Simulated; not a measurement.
# Optical spectrum of KF (Carobbiite), level by level, part 2 of 2

How far do the settings move the optical read-outs of KF (Carobbiite)?

DFT, PBE, plane-wave PAW, default files, scalar-relativistic, independent-particle optical response without local fields.

So far. Step 5 (Bands of the ground state alone): ε∞ goes from 2.11 to 1.86, the least direct gap stays at 6.18 eV and the onset stays at 6.18 eV, in 37 % of the base run's time. This run lacks the estimate for the higher bands; the summed bands alone gave 2.08 in the other. Step 6 (Spin-orbit coupling): ε∞ stays at 2.11, the least direct gap goes from 6.18 to 6.16 eV and the onset hardly moves (6.181 to 6.170 eV), at 3.6 times the base run's time.

## Step 7: Functional LDA

Another local or semilocal functional on the same cell shows how much of the result is the choice of functional.

This step: DFT, LDA, plane-wave PAW, default files, scalar-relativistic, independent-particle optical response without local fields.

The input, input.yaml:

```yaml
crystal:
  lattice:
    - [0.0, 2.67185, 2.67185]
    - [2.67185, 0.0, 2.67185]
    - [2.67185, 2.67185, 0.0]
  atoms:
    - { symbol: K, position: [0.0, 0.0, 0.0] }
    - { symbol: F, position: [0.5, 0.5, 0.5] }
kpoints:
  mp_grid: { grid: [7, 7, 7] }
scf:
  occupations: { method: fixed }
hamiltonian:
  xc: lda
  pseudopotentials: { kind: paw }
output:
  optics:
    e_range: [0, 25]
    de: 0.05
    sigma: 0.1
    nscf_kmesh: { grid: [10, 10, 10] }
    bands: auto
```

Command:

```console
$ dft run input.yaml --threads 2 --pin off --max-ram 5120MiB --backend cpu --events-out ev --progress --plain --runs-dir out
```

Numbers of over 12 decimals in the logs are rounded to 6 here.

The log of the run:

```text
[...]
Crystal: 2 atoms, lattice volume = 38.148 Å³
Basis set: ecut = 420 eV, 725 PW (Γ)
Bands: 12, of which v1, the nominal top of the filled ones, is band 8 counted from 1 (7 counted from 0)
[...]
k-points: 20 of 343
[...]
SCF 1 converged in 8 iterations: F = -2292.733311 eV  dr2 = 5.78e-13
[...]
SCF converged after 8 iterations
Free energy (F): -2292.733311 eV
[...]
Fermi energy:    1.008058 eV
[...]
(head of the table of spectra)
# eps_inf(xx yy zz) = 2.166771 2.166771 2.166771
# eps_inf_bands = all
# eps_inf_summed_bands(xx yy zz) = 2.142742 2.142742 2.142742
# eps_inf_completed(xx yy zz) = 2.166771 2.166771 2.166771
# k_sum = mesh_cells
# eps2_relative_error = 0.0006
# eps_inf_relative_error = 0.0038
# f_sum_n_eff(xx yy zz) = 10.435610 10.435610 10.435610 of n_electrons = 16.000000
# f_sum_n_eff_momentum_only(xx yy zz) = 10.080968 10.080968 10.080968
# n_bands = 39
# n_bands_set_by = photon_energy
# valid_up_to_ev = 45.753943
# evaluated_top_ev = 78.250000
# all_electron_strengths = true
# band_completion = completed
# lanczos_steps = 6
# wanted_up_to_ev = 31.262776
# change_inside_cells = 0.0001 (estimated)
```

Wall time 7.7 s (2 threads of Intel Xeon Platinum 8488C (Sapphire Rapids), shared host); peak memory 0.67 GiB; 15 s of CPU time.

This step gave:

```
electronic dielectric constant ε∞, mean over x, y and z (by symmetry where fewer were run) : 2.167
absorption onset, first axis (α over 10⁴ cm⁻¹, or the direct gap if that lies higher)      : 5.808 eV
main peak of Im epsilon, first axis                                                        : 20.91 eV
least direct gap on the mesh                                                               : 5.808 eV
spectra valid up to                                                                        : 45.75 eV
electrons in the f-sum                                                                     : 10.44
```

The Im ε has structure finer than the step of the table below, so its rows give means over 2 eV, whole bins alone (the curve runs from 0 to 25 eV). Peaks (eV: height): base run 10.4: 2.06, 11.8: 1.67, 13.6: 1.42, 15.1: 1.10, 18.8: 3.30, 21.3: 4.74, 22.9: 3.04; functional LDA 10.2: 2.11, 11.7: 1.64, 13.5: 1.39, 14.8: 1.23, 18.2: 3.09, 20.9: 4.55, 22.5: 2.86.

The runs together. Im ε against photon energy; means over each step:

```
photon energy (eV)  base run  functional LDA
                 4         0               0
                 6     0.120           0.218
                 8     0.673           0.833
                10      1.39            1.32
                12     0.985            1.04
                14     0.757           0.889
                16     0.593           0.609
                18      1.45            1.94
                20      1.52            1.70
                22      2.77            2.38
                24      1.68            1.51
```

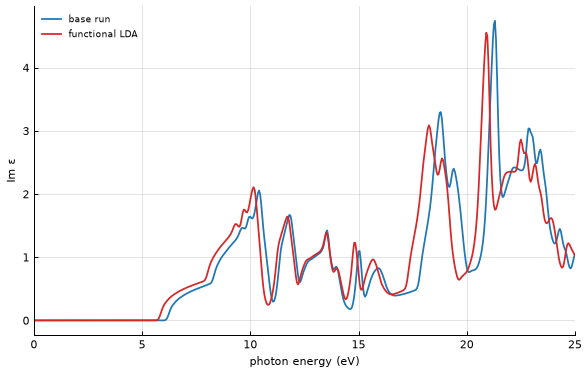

Im ε against photon energy.

ε∞ goes from 2.11 to 2.17, the least direct gap goes from 6.18 to 5.81 eV, the onset goes from 6.18 to 5.81 eV and the main peak goes from 21.3 to 20.9 eV, at about the same cost.

## Step 8: Runs side by side

Missteps, static runs and runs along another axis are left out of this table.

Times are for 2 threads of Intel Xeon Platinum 8488C (Sapphire Rapids), shared host. The runs compared:

```csv
no.,run,"electronic dielectric constant ε∞, mean over x, y and z (by symmetry where fewer were run)","absorption onset, first axis (α over 10⁴ cm⁻¹, or the direct gap if that lies higher) (eV)",least direct gap on the mesh (eV),time,memory (GiB)
1,spectrum,2.105,6.181,6.181,8.1 s,0.67
2,norm-conserving files,2.112,6.173,6.173,14 s,0.8
3,bands of the ground state alone,1.855,6.181,6.181,3 s,0.51
4,spin-orbit coupling,2.105,6.170,6.161,29 s,0.9
5,functional LDA,2.167,5.808,5.808,7.7 s,0.67
```

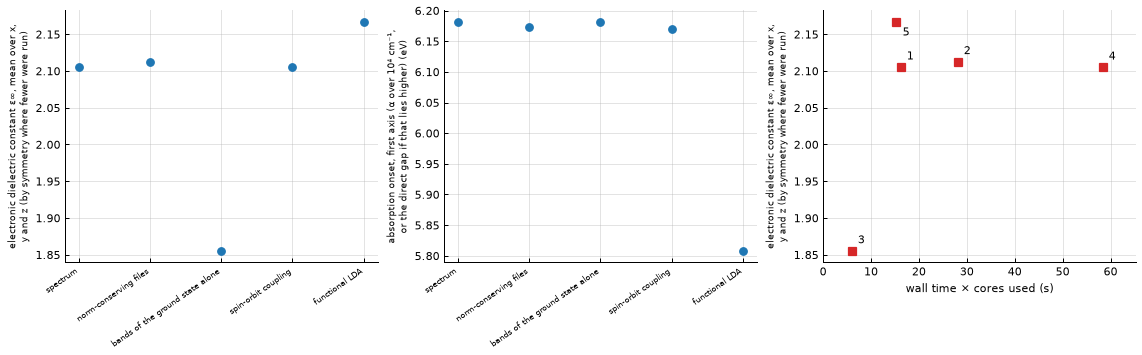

The series as plots; the last panel sets the first result against cost, with the runs numbered as in the table.

## Step 9: What came out

```yaml
electronic_dielectric_constant_eps_infinity_mean_over_x_y_and_z_by_symmetry_where_fewer_were_run_independent_particles: 2.11
absorption_onset_first_axis_alpha_over_1e4_cm_minus1_or_the_direct_gap_if_that_lies_higher: 6.18 eV
main_peak_of_im_epsilon_first_axis: 21.3 eV
```

**Reading.** ε∞, missteps apart, moves most in “bands of the ground state alone, against the summed bands alone” (-11 %) and “functional LDA” (+3 %). It changes by under 1 % in “norm-conserving files” and “spin-orbit coupling”. Absorption passes 10⁴ cm⁻¹ from the direct gap on, 6.18 eV, in the ultraviolet, so the visible is passed. Across the runs of step 8 the electronic dielectric constant ε∞, mean over x, y and z (by symmetry where fewer were run) runs from 1.86 (bands of the ground state alone) to 2.17 (functional LDA), while the wall time spans a factor of 9.8. Excitons and phonon-assisted transitions are missing, and so are local fields; PBE gaps are as a rule too small, which pulls the onset down and ε∞ up. In the base run ε includes the program's bounded estimate of what the bands above those summed add.

[Logs are printed without paths, hosts, clocks, repeated set-up lines and the standing remarks that a program may print on its own settings, such as how far it seeks lower states.]

[Hosts, paths, dates, database ids (printed as entryN), source tags and the programs' standing remarks are cut or masked in the printed files.]
